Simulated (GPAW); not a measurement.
# Optical response of AlP

Wanted: where AlP starts to absorb, how strongly, and its refractive index. The cell comes from an older database entry, whose edges can differ from later determinations, mostly by under a per cent.

Calculated with GPAW 26.7.0; DFT, PBE, plane-wave PAW (GPAW data sets), scalar-relativistic, RPA, optical limit.

The database entry behind the starting cell differs from later determinations by our own check (0.1 to 0.3 % short, probably kX units), so it need not match the best structure at ambient conditions.

## Step 1: The starting structure

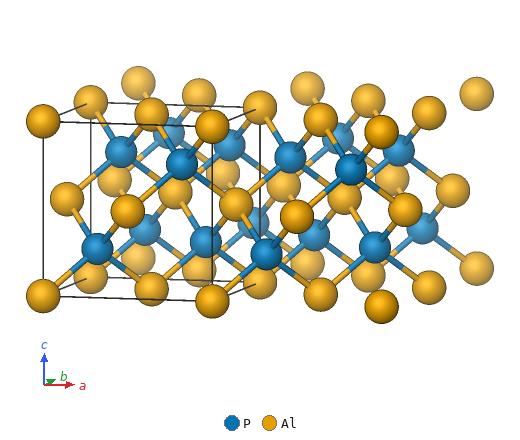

The cell as given, slightly off an axis (phosphorus blue, aluminium orange). 2×2×1 cells are drawn. This picture shows the conventional cell, with its axes. Bonds to atoms that aren't drawn are left out. Some periodic images of atoms are drawn too.

## Step 2: Ground state

First the ground state: is it a metal or has it a gap?

This step: DFT, PBE, plane-wave PAW (GPAW data sets), scalar-relativistic, ground state (GPAW 26.7.0).

The input, gs.py:

```python
from ase import Atoms
from ase.dft.bandgap import bandgap
from gpaw import GPAW, PW, FermiDirac

atoms = Atoms(['P', 'Al'],
              cell=[[0.000000000000, 2.725500000000, 2.725500000000],
                    [2.725500000000, 0.000000000000, 2.725500000000],
                    [2.725500000000, 2.725500000000, 0.000000000000]],
              scaled_positions=[[0.750000000000, 0.750000000000, 0.750000000000],
                                [0.000000000000, 0.000000000000, 0.000000000000]],
              pbc=[True, True, True])
atoms.calc = GPAW(mode=PW(500), xc='PBE', kpts={'size': (7, 7, 7), 'gamma': True},
                  occupations=FermiDirac(0.05), maxiter=150, txt='gs.txt')
print('energy (eV)', atoms.get_potential_energy())
print('Fermi level (eV)', atoms.calc.get_fermi_level())
print('valence electrons', atoms.calc.get_number_of_electrons())
print('gap (eV)', bandgap(atoms.calc, output=None)[0])
print('direct gap (eV)', bandgap(atoms.calc, direct=True, output=None)[0])
atoms.calc.write('gs.gpw')
```

On the command line:

```bash
> OMP_NUM_THREADS=1 python gs.py
```

Numbers of over 12 decimals in the logs are rounded to 6 here.

The program printed:

```text
__  _  _
 | _ |_)|_||  |
 |__||  | ||/\| - 26.7.0

Versions:
  Python: 3.12.14
  ASE:    3.29.0
  Numpy:  2.5.5
  Scipy:  1.18.1
  Libxc:  7.0.0

Input parameters:
  mode=PW(ecut=500.0),
  kpts=MonkhorstPack(size=(7, 7, 7), gamma=True),
  maxiter=150,
  occupations=Occupations(name='fermi-dirac', width=0.05, fixmagmom=False),
  xc=XC(name='PBE')

Diagonalizing LCAO Hamiltonian
Converting LCAO to pw mode

                    P

       Al

Atoms  # Å, Bohr magnetons
|   | symbol |        x |        y |        z |    initial magnetic moments |
| 0 |      P | 4.088250 | 4.088250 | 4.088250 | ( 0.0000,  0.0000,  0.0000) |
| 1 |     Al | 0.000000 | 0.000000 | 0.000000 | ( 0.0000,  0.0000,  0.0000) |

Unit cell  # Å
| periodic |        x |        y |        z |  lengths |    angles |
|      yes | 0.000000 | 2.725500 | 2.725500 | 3.854439 | 60.000000 |
|      yes | 2.725500 | 0.000000 | 2.725500 | 3.854439 | 60.000000 |
|      yes | 2.725500 | 2.725500 | 0.000000 | 3.854439 | 60.000000 |

Number of symmetries: 24
Symmetry operations  # r_c * U_cc + t_c -> r_c
|    | kind |            matrix            |
|  0 |  E   |  1, 0, 0,  0, 1, 0,  0, 0, 1 |
|  1 |  σ   |  1, 0, 0,  0, 0, 1,  0, 1, 0 |
|  2 |  σ   |  1, 0,-1,  0, 1,-1,  0, 0,-1 |
|  3 |  C3  |  1, 0,-1,  0, 0,-1,  0, 1,-1 |
|  4 |  C3  |  1,-1, 0,  0,-1, 1,  0,-1, 0 |
|  5 |  σ   |  1,-1, 0,  0,-1, 0,  0,-1, 1 |
|  6 |  σ   |  0, 1, 0,  1, 0, 0,  0, 0, 1 |
|  7 |  C3  |  0, 1, 0,  0, 0, 1,  1, 0, 0 |
|  8 |  C2  |  0, 1,-1,  1, 0,-1,  0, 0,-1 |
|  9 |  S4  |  0, 1,-1,  0, 0,-1,  1, 0,-1 |
| 10 |  C3  |  0, 0, 1,  1, 0, 0,  0, 1, 0 |
| 11 |  σ   |  0, 0, 1,  0, 1, 0,  1, 0, 0 |
| 12 |  S4  |  0, 0,-1,  1, 0,-1,  0, 1,-1 |
| 13 |  C3  |  0, 0,-1,  0, 1,-1,  1, 0,-1 |
| 14 |  S4  |  0,-1, 1,  1,-1, 0,  0,-1, 0 |
| 15 |  C2  |  0,-1, 1,  0,-1, 0,  1,-1, 0 |
| 16 |  C3  |  0,-1, 0,  1,-1, 0,  0,-1, 1 |
| 17 |  S4  |  0,-1, 0,  0,-1, 1,  1,-1, 0 |
| 18 |  S4  | -1, 1, 0, -1, 0, 1, -1, 0, 0 |
| 19 |  C3  | -1, 1, 0, -1, 0, 0, -1, 0, 1 |
| 20 |  C3  | -1, 0, 1, -1, 1, 0, -1, 0, 0 |
| 21 |  S4  | -1, 0, 1, -1, 0, 0, -1, 1, 0 |
| 22 |  σ   | -1, 0, 0, -1, 1, 0, -1, 0, 1 |
| 23 |  C2  | -1, 0, 0, -1, 0, 1, -1, 1, 0 |

BZ-sampling:
  Number of BZ points: 343
  Number of IBZ points: 20

  Monkhorst-Pack size: [7, 7, 7]
  Monkhorst-Pack shift: [0, 0, 0]

K-points  # in reciprocal-cell coordinates
|     |                                coordinates |     weight |
|   0 | (  0.00000000,   0.00000000,   0.00000000) | 0.00291545 |
|   1 | (  0.14285714,   0.14285714,   0.00000000) | 0.01749271 |
|   2 | (  0.14285714,   0.14285714,   0.14285714) | 0.02332362 |
|   3 | (  0.28571429,   0.14285714,   0.14285714) | 0.03498542 |
|   4 | (  0.28571429,   0.28571429,   0.00000000) | 0.01749271 |
|   5 | (  0.28571429,   0.28571429,   0.14285714) | 0.06997085 |
|   6 | (  0.28571429,   0.28571429,   0.28571429) | 0.02332362 |
|   7 | (  0.42857143,  -0.28571429,  -0.28571429) | 0.03498542 |
|   8 | (  0.42857143,   0.28571429,  -0.42857143) | 0.13994169 |
|   9 | (  0.42857143,   0.28571429,  -0.28571429) | 0.06997085 |
| ... |                                            |            |
|  19 | (  0.42857143,   0.42857143,   0.42857143) | 0.02332362 |

Plane wave coefficients: 1040
Cutoff: 500.0 eV

Spin-components: 1 (collinear spins)
Bands:           8
Projectors:      10
Spin-degeneracy: 2
Datatype:        complex128

Parallelization:
  kpt:    1
  domain: 1
  band:   1

Density:
  Valence electrons: 8.0
  Components: 1
  Grid points: [20 20 20]
  Charge: 0.0  # |e|

Potential:
  Grid points: [20 20 20]

species:
  P:
    name:    Phosphorus
    id:
    Z:       15.0
    valence: 5
    core:    10
    charge:  0.0  # [|e|]
    compensation charges:
      type: gauss
      rc: 0.30  # [Å]
      lmax: 2
    cutoffs:
      filter: 1.69  # [Å]
      core: 1.81  # [Å]
    projectors
    | kind |    occ | energy [eV] | rcut [Å] |
    |   3s |  2.000 |     -13.968 |    0.953 |
    |   3p |  3.000 |      -5.506 |    0.953 |
    |    s |        |      13.244 |    0.953 |
    |    p |        |      21.705 |    0.953 |
    |    d |        |       0.000 |    0.953 |

    Using partial waves for P as LCAO basis

  Al:
    name:    Aluminium
    id:
    Z:       13.0
    valence: 3
    core:    10
    charge:  0.0  # [|e|]
    compensation charges:
      type: gauss
      rc: 0.34  # [Å]
      lmax: 2
    cutoffs:
      filter: 1.91  # [Å]
      core: 2.36  # [Å]
    projectors
    | kind |    occ | energy [eV] | rcut [Å] |
    |   3s |  2.000 |      -7.753 |    1.085 |
    |   3p |  1.000 |      -2.712 |    1.085 |
    |    s |        |      19.459 |    1.085 |
    |    p |        |      24.499 |    1.085 |
    |    d |        |       0.000 |    1.085 |

    Using partial waves for Al as LCAO basis

Reference energy: -15906.336924  # eV

eigensolver:
  PPCG
  Converge bands: occupied
  niter=2

density mixing:
  MSR1-Mixer
  Pratt-step length: 0.05
  Maximum mixing coefficient: 0.75
  Old densities: 10
  SVD Regularization: 0.005
  Good broyden scale: 1.0
  Trust region scale: 1.0
  Backstep threshold: 4.0
  History deletion threshold: 6.0
  Fourier metric: weight=20.0, sigma=0.015

occupation numbers:
  Fermi-Dirac:
    width: 0.0500  # eV

poisson solver:
  ecut: 4000.0  # eV

xc functional:
  name: PBE with 2 nearest neighbor stencil

convergence criteria:
- Maximum [total energy] change in last 3 cyles: 0.0005 eV / valence electron
- Maximum integral of absolute [dens]ity change: 0.0001 electrons / valence electron
- Maximum integral of absolute [eigenst]ate change: 4e-08 eV^2 / valence electron
maximum number of iterations: 150

SCF iterations
|iter     |      energy | eigst |  dens |
|iter:   1||  -10.564893 | -0.22 |       |
|iter:   2||  -10.519186 | -2.24 | -0.78 |
|iter:   3||  -10.321194 | -1.62 | -0.81 |
|iter:   4||  -10.322796 | -3.02 | -1.48 |
|iter:   5||  -10.323139c| -4.23 | -2.04 |
|iter:   6||  -10.323184c| -5.63 | -2.76 |
|iter:   7||  -10.323186c| -7.10 | -3.65 |
|iter:   8||  -10.323186c| -8.33c| -4.21c|

Converged in 8 steps
SCF loop duration: 1.574 s (0.197 s/step)
Energy contributions relative to reference atoms: (reference = -15906.336924)

Energy contributions:
  Kinetic:          15.296583
  Coulomb:         -13.375942
  Zero:             -0.021386
  External:          0.000000
  Xc:              -12.222441
  Entropy:          -0.000000
  Spinorbit:         0.000000
  ----------------------------
  Free energy:     -10.323186
  Extrapolated:    -10.323186

dipole moment: (-6.402293, -6.402293, -6.402293)  # |e|*Ang

Fermi level: 5.133
Eigenvalues  # (at kpt = [0.000, 0.000, 0.000])
| band index |      eig [eV] | occ [0-2] |
|          0 |        -7.238 |     2.000 |
|          1 |         4.298 |     2.000 |
|          2 |         4.298 |     2.000 |
|          3 |         4.298 |     2.000 |
|          4 |         7.641 |     0.000 |
|          5 |         8.862 |     0.000 |
|          6 |         8.862 |     0.000 |
|          7 |         8.862 |     0.000 |

Gap: 1.696 eV
Transition (v -> c):
  (s=0, k=0, n=3, [0.00, 0.00, 0.00]) -> (s=0, k=16, n=4, [0.43, 0.43, 0.00])
Direct/indirect transitions are different
Direct gap: 3.343 eV
Transition at: (s=0, k=0, n=3, [0.00, 0.00, 0.00])

--- standard output ---
energy (eV) -10.323186
Fermi level (eV) 5.133052
valence electrons 8.0
gap (eV) 1.696117
direct gap (eV) 3.343276
```

Elapsed: 4.2 s, on 1 thread of Intel Xeon Platinum 8488C (Sapphire Rapids), shared host; peak memory 0.13 GiB.

Numbers from this step:

```
energy                 : -10.32 eV
Fermi energy           : 5.133 eV
gap on the k-mesh      : 1.696 eV
direct gap on the mesh : 3.343 eV
electrons              : 8
```

There is a gap, 1.70 eV on this mesh (points off the mesh can give less), so no carriers' term is needed.

## Step 3: Bands for the response

The response needs many more empty bands than the density does.

This step: DFT, PBE, plane-wave PAW (GPAW data sets), scalar-relativistic, bands at fixed density (GPAW 26.7.0).

The input, nscf.py:

```python
from ase.dft.bandgap import bandgap
from gpaw import GPAW, FermiDirac

calc = GPAW('gs.gpw').fixed_density(kpts={'size': (11, 11, 11), 'gamma': True}, nbands=31, convergence={'bands': 25},
                                    occupations=FermiDirac(0.001), txt='nscf.txt')
print('gap (eV)', bandgap(calc, output=None)[0])
print('direct gap (eV)', bandgap(calc, direct=True, output=None)[0])
print('top band over the Fermi level (eV)', min(calc.get_eigenvalues(kpt=k)[24] for k in range(len(calc.get_ibz_k_points()))) - calc.get_fermi_level())
calc.write('full.gpw', mode='all')
```

On the command line:

```bash
> OMP_NUM_THREADS=1 python nscf.py
```

The program printed:

```text
Diagonalizing LCAO Hamiltonian
Converting LCAO to pw mode
convergence criteria:
- Maximum integral of absolute [eigenst]ate change: 4e-08 eV^2 / valence electron
maximum number of iterations: 150

SCF iterations
|iter     |      energy | eigst |  dens |
|iter:   1||             | +3.43 |       |
|iter:   2||             | +1.68 |       |
|iter:   3||             | -0.48 |       |
|iter:   4||             | -1.82 |       |
|iter:   5||             | -3.29 |       |
|iter:   6||             | -4.45 |       |
|iter:   7||             | -5.89 |       |
|iter:   8||             | -6.90 |       |
|iter:   9||             | -7.61c|       |
SCF steps: 9
  __  _  _
 | _ |_)|_||  |
 |__||  | ||/\| - 26.7.0

Versions:
  Python: 3.12.14
  ASE:    3.29.0
  Numpy:  2.5.5
  Scipy:  1.18.1
  Libxc:  7.0.0

Input parameters:
  mode=PW(ecut=500.0),
  convergence={'bands': 25},
  gpts=array([20, 20, 20]),
  kpts=MonkhorstPack(size=(11, 11, 11), gamma=True),
  maxiter=150,
  nbands=31,
  occupations=Occupations(name='fermi-dirac', width=0.001, fixmagmom=False),
  parallel={},
  xc=XC(name='PBE')

--- standard output ---
gap (eV) 1.619547
direct gap (eV) 3.343276
top band over the Fermi level (eV) 27.584211
```

Run time: 15 s. Hardware: 1 thread; peak memory 0.18 GiB.

Read-outs, printed or worked out from the files:

- gap on the k-mesh: 1.620 eV

## Step 4: Dielectric function, RPA

Local fields let the induced charge screen the field inside the cell, which as a rule lowers ε, most along directions where the density is uneven.

This step: DFT, PBE, plane-wave PAW (GPAW data sets), scalar-relativistic, RPA, optical limit (GPAW 26.7.0).

The input, df.py:

```python
from gpaw.response.df import DielectricFunction

df = DielectricFunction('full.gpw', frequencies={'type': 'nonlinear', 'domega0': 0.03, 'omega2': 8},
                        ecut=50,
                        eta=0.15,
                        nbands=25,
                        txt='df.txt')
for direction in ['x']:
    df.get_dielectric_function(xc='RPA', direction=direction, filename=f'df_{direction}.csv')
```

On the command line:

```bash
> OMP_NUM_THREADS=1 python df.py
```

The program printed:

```text
Using integrator: PointIntegrator
NonLinearFrequencyDescriptor(from 0.000 to 44.193 eV, 449 points)
Nonperiodic BCs:  [False False False]
Using integrator: PointIntegrator
NonLinearFrequencyDescriptor(from 0.000 to 44.193 eV, 449 points)
Nonperiodic BCs:  [False False False]

Calculating chi0 body with:
    Ground state adapter containing:
    Number of spins: 1
    Number of kpoints: 1331
    Number of irreducible kpoints: 56
    Number of completely occupied states: 4
    Number of partially occupied states: 4

    Linear response parametrization:
    q_c: [0.0, 0.0, 0.0]
    Number of frequency points: 449
    Planewave cutoff: 50.0
    Number of bands: 25
    Number of planewaves: 27
    Broadening (eta): 0.15

Integrating chi0 body.

Symmetries of q_c:
    Direct symmetries (Uq -> q): 24
    Indirect symmetries (TUq -> q): 24
In total 48 allowed symmetries.

56 groups of equivalent kpoints. 95.792637% reduction.

Integral kind: spectral function

Calculating chi0 optical extensions with:
    Ground state adapter containing:
    Number of spins: 1
    Number of kpoints: 1331
    Number of irreducible kpoints: 56
    Number of completely occupied states: 4
    Number of partially occupied states: 4

    Linear response parametrization:
    Number of frequency points: 449
    Planewave cutoff: 50.0
    Number of bands: 25
    Number of planewaves: 27
    Broadening (eta): 0.15
Integrating chi0 head and wings.

Symmetries of q_c:
    Direct symmetries (Uq -> q): 24
    Indirect symmetries (TUq -> q): 24
In total 48 allowed symmetries.

56 groups of equivalent kpoints. 95.792637% reduction.

Integral kind: spectral function wings
```

It took 3.4 s on 1 thread; peak memory 0.21 GiB.

Numbers from this step:

```
electronic dielectric constant ε∞, mean over x, y and z (by symmetry where fewer were run) : 7.623
main peak of Im epsilon, first axis                                                        : 4.516 eV
```

Some rows of df_x.csv (energy; Re and Im without local fields; Re and Im with them):

```text
0.000000, 8.661274, -0.000000, 7.623517, 0.000000
0.429336, 8.721322, 0.042525, 7.673514, 0.035403
0.878195, 8.919896, 0.092229, 7.838793, 0.076742
1.347938, 9.304509, 0.158038, 8.158687, 0.131383
1.840057, 9.970915, 0.258702, 8.712386, 0.214834
2.356191, 11.132698, 0.444587, 9.676715, 0.368983
2.898142, 13.387972, 0.919366, 11.550119, 0.766485
3.467895, 18.874534, 3.874442, 16.055740, 3.308689
4.067647, 21.182940, 17.697169, 17.539562, 13.933624
4.699832, 1.744594, 20.809089, 2.313311, 17.333620
5.367152, -2.953526, 14.634498, -1.569886, 11.743466
6.072622, -6.059017, 7.987708, -4.755597, 7.222496
6.819608, -4.456360, 5.186987, -3.209460, 4.655512
7.611886, -3.949794, 4.379461, -2.697633, 4.150213
8.453705, -3.436339, 2.389053, -2.587717, 2.616854
9.349861, -2.789079, 1.959865, -1.904604, 2.477866
10.305790, -2.209710, 1.373453, -1.499198, 1.916754
11.327680, -1.443997, 0.755988, -1.227795, 1.063214
12.422601, -0.934983, 0.484143, -0.795773, 0.697012
13.598673, -0.499610, 0.317948, -0.417986, 0.417495
```

Values under the direct gap are tails of Lorentzian lines. Im ε, E ∥ x against photon energy; read off at these points:

```csv
photon energy (eV),"Im ε, E ∥ x"
0.0,0
1.0,0.0894
2.0,0.252
3.0,0.921
4.0,11.8
4.5,20.8
5.0,15.8
5.7,13.8
6.0,7.88
7.0,4.54
8.0,4.05
9.0,2.25
10.0,1.65
11.0,1.08
12.0,0.886
13.0,0.500
```

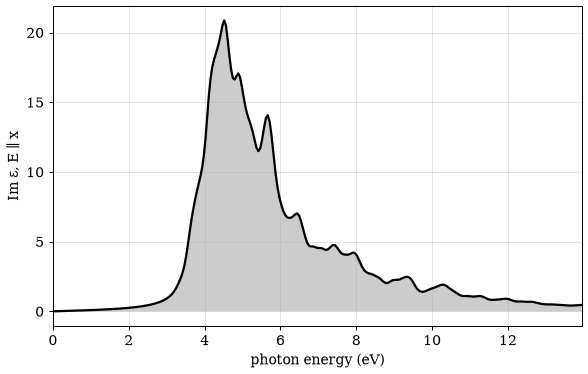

Im ε, E ∥ x, plotted against photon energy.

Table of Re ε, E ∥ x by photon energy:

```csv
photon energy (eV),"Re ε, E ∥ x"
0,7.62
1,7.91
2,8.96
3,12.1
4,17.6
5,-0.637
6,-5.31
7,-2.75
8,-3.06
9,-1.74
10,-1.28
11,-1.28
12,-0.949
13,-0.635
```

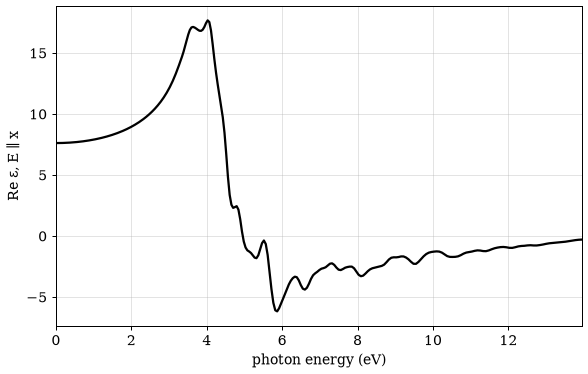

Re ε, E ∥ x against photon energy.

The reflectivity at normal incidence, E ∥ x has structure finer than the step of the table below, so its rows give means over 1 eV, whole bins alone (the curve runs from 0 to 14.0 eV). Peaks (eV: height): 5.9: 58.5, 6.7: 55.0, 8.1: 54.7, 9.6: 56.1, 10.7: 54.3, 11.5: 52.9, 12.9: 51.7.

The reflectivity at normal incidence, E ∥ x by photon energy; means over each step:

```csv
photon energy (eV),"reflectivity at normal incidence, E ∥ x (%)"
1,22.7
2,25.1
3,31.2
4,43.5
5,49.3
6,53.0
7,48.6
8,50.1
9,47.3
10,46.7
11,50.9
12,48.3
13,48.8
```

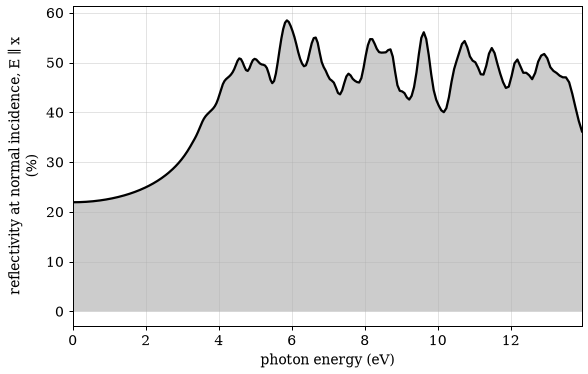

Reflectivity at normal incidence, E ∥ x, plotted against photon energy.

Values under the direct gap are tails of Lorentzian lines. Table of Im ε, E ∥ x by photon energy; read off at these points:

```csv
photon energy (eV),without local fields,with local fields
0.0,0,0
1.0,0.108,0.0894
2.0,0.304,0.252
3.0,1.10,0.921
4.0,14.8,11.8
4.5,26.0,20.8
5.0,18.9,15.8
5.6,16.7,13.6
6.0,8.49,7.88
7.0,5.03,4.54
8.0,3.59,4.05
9.0,2.21,2.25
10.0,1.54,1.65
11.0,0.801,1.08
12.0,0.621,0.886
13.0,0.362,0.500
```

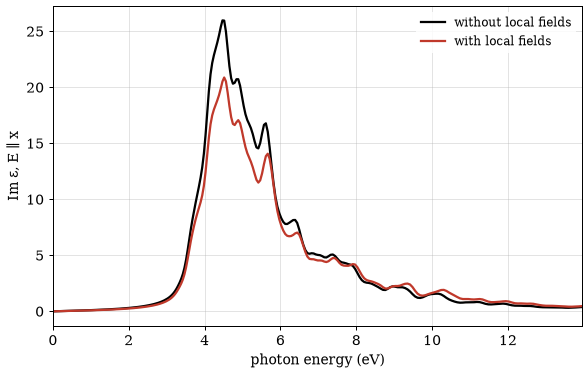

Im ε, E ∥ x against photon energy.

Table of refractive index n and extinction k by photon energy:

```csv
photon energy (eV),n,k
0,2.76,0
1,2.81,0.0159
2,2.99,0.0421
3,3.48,0.132
4,4.40,1.34
5,2.76,2.87
6,1.45,2.72
7,1.13,2.01
8,1.00,2.02
9,0.743,1.51
10,0.634,1.30
11,0.444,1.22
12,0.418,1.06
13,0.294,0.849
```

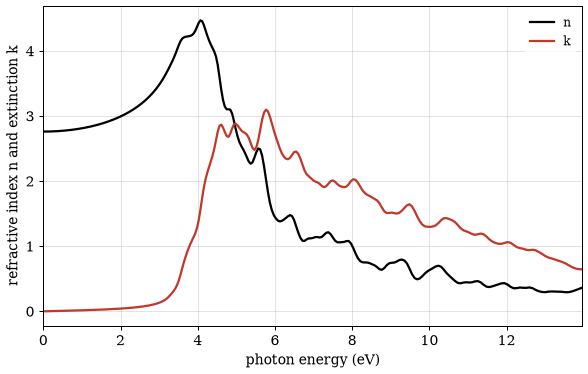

Refractive index n and extinction k against photon energy.

At chosen wavelengths:

```csv
wavelength (nm),n,k,R (%),1/α
1550,2.79,0.012,22.3,10.0 µm
1064,2.83,0.019,22.8,4.4 µm
450,3.31,0.093,28.7,386 nm
405,3.53,0.147,31.3,219 nm
365,3.92,0.332,35.5,87 nm
308,4.43,1.406,43.7,17 nm
248,2.76,2.872,50.7,6.9 nm
```

Below the direct gap, k and the depth come from the tails of the Lorentzian lines, not from transitions.

Rows near the edge hang on the gap, which this functional as a rule makes too small, and phonon-assisted absorption is left out.

## Step 5: Outcome

* electronic dielectric constant ε∞, mean over x, y and z (by symmetry where fewer were run) (RPA): 7.62
* main peak of Im epsilon, first axis: 4.52 eV

**Reading.** At this level (PBE, RPA) AlP has ε∞ = 7.62 and n = 2.79 at 1550 nm, and Im ε peaks at 4.5 eV. On the mesh the gap is 1.62 eV and the least direct gap 3.34 eV, so on this mesh the band edges lie at different points. Local fields change the static value along x from 8.66 to 7.62 (-12 %). Distinct maxima of Im ε, read by a parabola through the highest points, lie at 4.52 eV (21) and 5.66 eV (14). Excitons and phonon-assisted transitions are missing; PBE gaps are as a rule too small, which pulls the onset down and ε∞ up. The sum runs over mesh points, so small or evenly spaced maxima can still be ripples of the mesh.

[Machine, clock and banner lines and Python warnings are left out of the logs.]

[Logs are printed without paths, hosts, clocks, repeated set-up lines and the standing remarks that a program may print on its own settings, such as how far it seeks lower states.]

[Hosts, paths, dates, database ids (printed as entryN), source tags and the programs' standing remarks are cut or masked in the printed files.]
